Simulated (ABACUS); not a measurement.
**Run report: Pd, band-structure run**

Pd (1 atom in the cell), computed with Kohn-Sham DFT of a periodic cell, BLYP, SG15 ONCV 1.2 PBE, no spin polarisation (ABACUS 3.10.1).

The structure derives from an entry of the Crystallography Open Database. It belongs to a series of runs on one base structure; here: bands on the converged density.

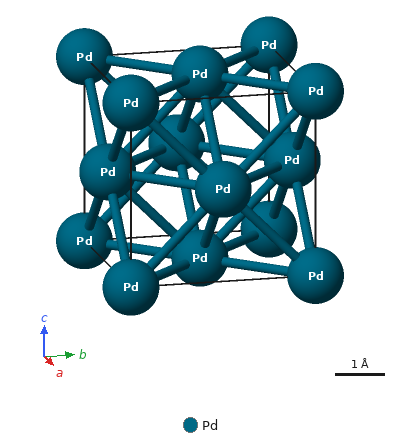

*The input geometry (ball-and-stick view of the cell 4 times as large as that of the calculation, set on its symmetry axes, seen slightly off an axis).*

## The input
```
INPUT_PARAMETERS
suffix              Pd
calculation         nscf
basis_type          lcao
pseudo_dir          ./
orbital_dir         ./
symmetry            -1
dft_functional      GGA_X_B88+GGA_C_LYP
ecutwfc             100.0
pseudo_rcut         10
nspin               1
nbands              19
ks_solver           genelpa
smearing_method     fd
smearing_sigma      0.00367493
scf_thr             1e-07
scf_nmax            100
mixing_type         broyden
mixing_beta         0.7
init_chg            file
out_band            1
```

## File STRU
```
ATOMIC_SPECIES
Pd 106.4200 Pd_ONCV_PBE-1.2.upf

NUMERICAL_ORBITAL
Pd_confined-atom_7au_2s2p2d1f.orb

LATTICE_CONSTANT
1.8897261246

LATTICE_VECTORS
0.0000000000 1.9465000000 1.9465000000
1.9465000000 0.0000000000 1.9465000000
1.9465000000 1.9465000000 0.0000000000

ATOMIC_POSITIONS
Direct

Pd
0.0
1
0.0000000000 0.0000000000 0.0000000000 1 1 1
```

## File KPT
```
K_POINTS
12
Line
0.00000000 0.00000000 0.00000000 10 // G
0.50000000 0.00000000 0.50000000 10 // X
0.50000000 0.25000000 0.75000000 10 // W
0.37500000 0.37500000 0.75000000 10 // K
0.00000000 0.00000000 0.00000000 10 // G
0.50000000 0.50000000 0.50000000 10 // L
0.62500000 0.25000000 0.62500000 10 // U
0.50000000 0.25000000 0.75000000 10 // W
0.50000000 0.50000000 0.50000000 10 // L
0.37500000 0.37500000 0.75000000 1 // K
0.62500000 0.25000000 0.62500000 10 // U
0.50000000 0.00000000 0.50000000 1 // X
```

Machine: 4 threads of Intel Xeon (Emerald Rapids), 16 GiB of memory available, shared host.

Launched with:
```bash
OMP_NUM_THREADS=1 mpirun -np 4 abacus > log
```

## Log
```
ABACUS v3.10.1

               Atomic-orbital Based Ab-initio Computation at UStc

 ------------------------------------------------------------------------------------

 READING GENERAL INFORMATION
                           global_out_dir = OUT.Pd/
                           global_in_card = INPUT
                               pseudo_dir = ./
                              orbital_dir = ./
                                    DSIZE = 4
                                    GSIZE = 1

 READING UNITCELL INFORMATION
                                    ntype = 1
                  lattice constant (Bohr) = 1.88973
              lattice constant (Angstrom) = 1

 READING ATOM TYPE 1
                               atom label = Pd
                      L=0, number of zeta = 2
                      L=1, number of zeta = 2
                      L=2, number of zeta = 2
                      L=3, number of zeta = 1
             number of atom for this type = 1

                        TOTAL ATOM NUMBER = 1
DIRECT COORDINATES
    atom                   x                   y                   z     mag                  vx                  vy                  vz
taud_Pd1            0.0000000000        0.0000000000        0.0000000000  0.0000        0.0000000000        0.0000000000        0.0000000000

                          Volume (Bohr^3) = 99.5382
                             Volume (A^3) = 14.75

 Lattice vectors: (Cartesian coordinate: in unit of a_0)
                   +0             +1.9465             +1.9465
              +1.9465                  +0             +1.9465
              +1.9465             +1.9465                  +0
 Reciprocal vectors: (Cartesian coordinate: in unit of 2 pi/a_0)
            -0.256871           +0.256871           +0.256871
            +0.256871           -0.256871           +0.256871
            +0.256871           +0.256871           -0.256871
 The esolver type has been set to : ksdft_lcao

                PAO radial cut off (Bohr) = 10

 Read in pseudopotential file is Pd_ONCV_PBE-1.2.upf
                     pseudopotential type = NC
          exchange-correlation functional = PBE
                 nonlocal core correction = 0
                        valence electrons = 18
                                     lmax = 2
                           number of zeta = 0
                     number of projectors = 6
                           L of projector = 0
                           L of projector = 0
                           L of projector = 1
                           L of projector = 1
                           L of projector = 2
                           L of projector = 2
 XC functional updated to : GGA_X_B88+GGA_C_LYP
          exchange-correlation functional = GGA_X_B88+GGA_C_LYP
     initial pseudo atomic orbital number = 0

 SETUP THE ELECTRONS NUMBER
            electron number of element Pd = 18
      total electron number of element Pd = 18
            AUTOSET number of electrons:  = 18
                           occupied bands = 9
                                   NLOCAL = 25
                                   NBANDS = 19
                                   NBANDS = 19
                                   NLOCAL = 25

%%%%%%%%%%%%%%%%%%%%%%%%%%%%%%%%%%%%%%%%%%%%%%%%%%%%%%%%%%%%%%%%%%%%%%%%%%%%%%%%%%%%%%%%%%%%%%%%%%%%%%%%%%
 Warning: the number of valence electrons in pseudopotential > 10 for Pd: [Kr] 4d10
 Pseudopotentials with additional electrons can yield (more) accurate outcomes, but may be less efficient.
 If you're confident that your chosen pseudopotential is appropriate, you can safely ignore this warning.
%%%%%%%%%%%%%%%%%%%%%%%%%%%%%%%%%%%%%%%%%%%%%%%%%%%%%%%%%%%%%%%%%%%%%%%%%%%%%%%%%%%%%%%%%%%%%%%%%%%%%%%%%%

 SETUP THE PLANE WAVE BASIS
 energy cutoff for charge/potential (unit:Ry) = 400
            fft grid for charge/potential = [ 36, 36, 36 ]
                        fft grid division = [ 3, 3, 3 ]
        big fft grid for charge/potential = [ 12, 12, 12 ]
                                     nbxx = 432
                                     nrxx = 11664

 SETUP PLANE WAVES FOR CHARGE/POTENTIAL
                    number of plane waves = 13539
                         number of sticks = 745

 PARALLEL PW FOR CHARGE/POTENTIAL
     PROC   COLUMNS(POT)             PW
        1            186           3384
        2            187           3388
        3            186           3384
        4            186           3383
 --------------- sum -------------------
        4            745          13539
                            number of |g| = 184
                                  max |g| = 36.1586
                                  min |g| = 0.197949

----------- Double Check Mixing Parameters Begin ------------
mixing_type: broyden
mixing_beta: 0.7
mixing_gg0: 1
mixing_gg0_min: 0.1
mixing_ndim: 8
----------- Double Check Mixing Parameters End ------------

 SETUP K-POINTS
                                    nspin = 1
                                   nkstot = 102
K-POINTS DIRECT COORDINATES
 KPOINTS    DIRECT_X    DIRECT_Y    DIRECT_Z  WEIGHT
       1  0.00000000  0.00000000  0.00000000  1.0000
       2  0.05000000  0.00000000  0.05000000  1.0000
       3  0.10000000  0.00000000  0.10000000  1.0000
       4  0.15000000  0.00000000  0.15000000  1.0000
       5  0.20000000  0.00000000  0.20000000  1.0000
       6  0.25000000  0.00000000  0.25000000  1.0000
       7  0.30000000  0.00000000  0.30000000  1.0000
       8  0.35000000  0.00000000  0.35000000  1.0000
       9  0.40000000  0.00000000  0.40000000  1.0000
      10  0.45000000  0.00000000  0.45000000  1.0000
      11  0.50000000  0.00000000  0.50000000  1.0000
      12  0.50000000  0.02500000  0.52500000  1.0000
      13  0.50000000  0.05000000  0.55000000  1.0000
      14  0.50000000  0.07500000  0.57500000  1.0000
      15  0.50000000  0.10000000  0.60000000  1.0000
      16  0.50000000  0.12500000  0.62500000  1.0000
      17  0.50000000  0.15000000  0.65000000  1.0000
      18  0.50000000  0.17500000  0.67500000  1.0000
      19  0.50000000  0.20000000  0.70000000  1.0000
      20  0.50000000  0.22500000  0.72500000  1.0000
      21  0.50000000  0.25000000  0.75000000  1.0000
      22  0.48750000  0.26250000  0.75000000  1.0000
      23  0.47500000  0.27500000  0.75000000  1.0000
      24  0.46250000  0.28750000  0.75000000  1.0000
      25  0.45000000  0.30000000  0.75000000  1.0000
      26  0.43750000  0.31250000  0.75000000  1.0000
      27  0.42500000  0.32500000  0.75000000  1.0000
      28  0.41250000  0.33750000  0.75000000  1.0000
      29  0.40000000  0.35000000  0.75000000  1.0000
      30  0.38750000  0.36250000  0.75000000  1.0000
[... 72 further k points ...]

           k-point number in this process = 102
       minimum distributed K point number = 102

[... K-POINTS CARTESIAN COORDINATES: 102 rows ...]

[... K-POINTS DIRECT COORDINATES: 102 rows ...]

 SETUP PLANE WAVES FOR WAVE FUNCTIONS
     energy cutoff for wavefunc (unit:Ry) = 100
              fft grid for wave functions = [ 36, 36, 36 ]
                    number of plane waves = 2229
                         number of sticks = 223

 PARALLEL PW FOR WAVE FUNCTIONS
     PROC   COLUMNS(POT)             PW
        1             55            557
        2             56            556
        3             56            558
        4             56            558
 --------------- sum -------------------
        4            223           2229

 SET NONLOCAL PSEUDOPOTENTIAL PROJECTORS
 max number of nonlocal projetors among all species is 6

 -------------------------------------------
 NONSELF-CONSISTENT
 -------------------------------------------

 SETUP SEARCHING RADIUS FOR PROGRAM TO SEARCH ADJACENT ATOMS
                  longest orb rcut (Bohr) = 7
   longest nonlocal projector rcut (Bohr) = 2.5
                     search radius (Bohr) = 19
              searching radius is (Bohr)) = 19
         searching radius unit is (Bohr)) = 1.89
                         PeriodicBoundary = 1
                        Radius(unit:lat0) = 10.1
                                   glayer = [ 6, 6, 6 ]
                             glayer_minus = [ 5, 5, 5 ]

Find the coordinate range of the input atom(unit:lat0).
                                  min_tau = [ -19.5, -19.5, -19.5 ]
                                  max_tau = [ 19.5, 19.5, 19.5 ]
                                BoxNumber = [ 11, 11, 11 ]

 SETUP EXTENDED REAL SPACE GRID FOR GRID INTEGRATION
                          real space grid = [ 36, 36, 36 ]
                 big cell numbers in grid = [ 12, 12, 12 ]
             meshcell numbers in big cell = [ 3, 3, 3 ]
                        extended fft grid = [ 20, 20, 20 ]
                dimension of extened grid = [ 53, 53, 53 ]
                            UnitCellTotal = 125
              Atom number in sub-FFT-grid = 1
    Local orbitals number in sub-FFT-grid = 25
                                ParaV.nnr = 42081
                                 init_chg = file
 try to read charge from file
 Read in the charge density: OUT.Pd//Pd-CHARGE-DENSITY.restart

 LCAO ALGORITHM --------------- ION=   1  ELEC=   1--------------------------------
[... levels at 102 k points of this process ...]

 Density error is 0.00000000000
----------------------------------------------------------
     Energy           Rydberg                 eV
----------------------------------------------------------
 E_KohnSham     -253.0475981030      -3442.8891994144
 E_KS(sigma->0) -253.0468041678      -3442.8783973719
 E_Harris       -253.0475981030      -3442.8891994144
 E_band         -8.4565456364        -115.0572060523
 E_one_elec     -76.5565733913       -1041.6056174770
 E_Hartree      50.1510997517        682.3407175896
 E_xc           -24.7165021642       -336.2852640626
 E_Ewald        -201.9240344288      -2747.3174313794
 E_entropy(-TS) -0.0015878704        -0.0216040849
 E_descf        0.0000000000         0.0000000000
 E_exx          0.0000000000         0.0000000000
 E_Fermi        1.5572451868         21.1874077231
----------------------------------------------------------

 charge density convergence is achieved
 final etot is -3442.8891994 eV
 EFERMI = 21.187407723 eV

 STATE ENERGY(eV) AND OCCUPATIONS    NSPIN == 1
 1/102 kpoint (Cartesian) = 0.0000 0.0000 0.0000 (417 pws)
       1       -62.9353      0.0196078
       2       -28.6594      0.0196078
       3       -28.6594      0.0196078
       4       -28.6594      0.0196078
       5        13.7102      0.0196078
       6        18.0470      0.0196078
       7        18.0470      0.0196078
       8        18.0470      0.0196078
       9        19.6635      0.0196078
      10        19.6635      0.0196078
      11        39.2551        0.00000
      12        44.9971        0.00000
      13        44.9971        0.00000
      14        44.9971        0.00000
      15        54.2609        0.00000
      16        54.2609        0.00000
      17        54.2609        0.00000
      18        63.9027        0.00000
      19        63.9027        0.00000

 2/102 kpoint (Cartesian) = 0.0000 0.025687 0.0000 (412 pws)
       1       -62.9335      0.0196078
       2       -28.6695      0.0196078
       3       -28.6633      0.0196078
       4       -28.6633      0.0196078
       5        13.8380      0.0196078
       6        17.9792      0.0196078
       7        18.1029      0.0196078
       8        18.1029      0.0196078
       9        19.5923      0.0196078
      10        19.6900      0.0196078
      11        39.3995        0.00000
      12        44.8232        0.00000
      13        45.0046        0.00000
      14        45.0046        0.00000
      15        53.8045        0.00000
      16        53.8045        0.00000
      17        54.4223        0.00000
      18        62.6073        0.00000
      19        64.4889        0.00000

 3/102 kpoint (Cartesian) = 0.0000 0.051374 0.0000 (420 pws)
       1       -62.9282      0.0196078
       2       -28.6988      0.0196078
       3       -28.6745      0.0196078
       4       -28.6745      0.0196078
       5        14.2136      0.0196078
       6        17.7870      0.0196078
       7        18.2691      0.0196078
       8        18.2691      0.0196078
       9        19.3970      0.0196078
      10        19.7676      0.0196078
      11        39.8094        0.00000
      12        44.3035        0.00000
      13        44.9194        0.00000
      14        44.9194        0.00000
      15        52.9031        0.00000
      16        52.9031        0.00000
      17        54.9141        0.00000
      18        60.6830        0.00000
      19        64.4496        0.00000

 4/102 kpoint (Cartesian) = 0.0000 0.077061 0.0000 (421 pws)
       1       -62.9200      0.0196078
       2       -28.7439      0.0196078
       3       -28.6919      0.0196078
       4       -28.6919      0.0196078
       5        14.8061      0.0196078
       6        17.4999      0.0196078
       7        18.5405      0.0196078
       8        18.5405      0.0196078
       9        19.1403      0.0196078
      10        19.8906      0.0196078
      11        40.4207        0.00000
      12        43.4654        0.00000
      13        44.4478        0.00000
      14        44.4478        0.00000
      15        52.3945        0.00000
      16        52.3945        0.00000
      17        55.7560        0.00000
      18        59.1526        0.00000
      19        62.5612        0.00000

 5/102 kpoint (Cartesian) = 0.0000 0.10275 0.0000 (424 pws)
       1       -62.9097      0.0196078
       2       -28.8000      0.0196078
       3       -28.7138      0.0196078
       4       -28.7138      0.0196078
       5        15.5167      0.0196078
       6        17.1571      0.0196078
       7        18.9073      0.0196078
       8        18.9073      0.0196078
       9        18.9734      0.0196078
      10        20.0492      0.0196078
      11        41.1438        0.00000
      12        42.3921        0.00000
      13        43.3926        0.00000
      14        43.3926        0.00000
      15        52.8020        0.00000
      16        52.8020        0.00000
      17        56.9662        0.00000
      18        58.1893        0.00000
      19        60.5929        0.00000

 6/102 kpoint (Cartesian) = 0.0000 0.12844 0.0000 (422 pws)
       1       -62.8983      0.0196078
       2       -28.8614      0.0196078
       3       -28.7380      0.0196078
       4       -28.7380      0.0196078
       5        16.0686      0.0196078
       6        16.7988      0.0196078
       7        19.2448      0.0196078
       8        19.3525      0.0196078
       9        19.3525      0.0196078
      10        20.2301      0.0196078
      11        41.1904        0.00000
      12        41.8843        0.00000
      13        41.9396        0.00000
      14        41.9396        0.00000
      15        54.1012        0.00000
      16        54.1012        0.00000
      17        57.4611        0.00000
      18        58.5369        0.00000
      19        58.7482        0.00000

[... levels at 96 further k points ...]

 --------------------------------------------
 !FINAL_ETOT_IS -3442.889199414372 eV
 --------------------------------------------

 Output bands in file: OUT.Pd/BANDS_1.dat
```

## Standard output
```
ABACUS v3.10.1

               Atomic-orbital Based Ab-initio Computation at UStc

 dft_functional readin is: GGA_X_B88+GGA_C_LYP
 dft_functional in pseudopot file is: PBE
 Please make sure this is what you need

%%%%%%%%%%%%%%%%%%%%%%%%%%%%%%%%%%%%%%%%%%%%%%%%%%%%%%%%%%%%%%%%%%%%%%%%%%%%%%%%%%%%%%%%%%%%%%%%%%%%%%%%%
 Warning: the number of valence electrons in pseudopotential > 10 for Pd: [Kr] 4d10
 Pseudopotentials with additional electrons can yield (more) accurate outcomes, but may be less efficient.
 If you're confident that your chosen pseudopotential is appropriate, you can safely ignore this warning.
%%%%%%%%%%%%%%%%%%%%%%%%%%%%%%%%%%%%%%%%%%%%%%%%%%%%%%%%%%%%%%%%%%%%%%%%%%%%%%%%%%%%%%%%%%%%%%%%%%%%%%%%%

 UNIFORM GRID DIM        : 36 * 36 * 36
 UNIFORM GRID DIM(BIG)   : 12 * 12 * 12
func,idGGA_X_B88 106
func,idGGA_C_LYP 131
 ---------------------------------------------------------
 ---------------------------------------------------------
 SPIN    KPOINTS         PROCESSORS  THREADS     NBASE
 1       102             4           4           25
 ---------------------------------------------------------
 Use Systematically Improvable Atomic bases
 ---------------------------------------------------------
 ELEMENT ORBITALS        NBASE       NATOM       XC
 Pd      2s2p2d1f-7au    25          1
 ---------------------------------------------------------
 Initial plane wave basis and FFT box
 ---------------------------------------------------------
 -------------------------------------------
 NONSELF-CONSISTENT :
 -------------------------------------------
 START CHARGE      : file
 ITER       ETOT/eV          EDIFF/eV         DRHO     TIME/s
 GE1     -3.44288920e+03   0.00000000e+00   0.0000e+00   0.29
```

## Summary

| quantity | value |
| --- | --- |
| outcome | converged |
| space group (tolerance 0.01 Å) | Fm-3m (225) |
| electrons treated | 18 |
| Fermi energy of the self-consistent step | 21.001 eV |
| wall time | 0.6 s (CPU time 2.1 s) |
| peak memory | 0.36 GiB |

## Notes

Points of doubt noted for this run: home made orbitals.
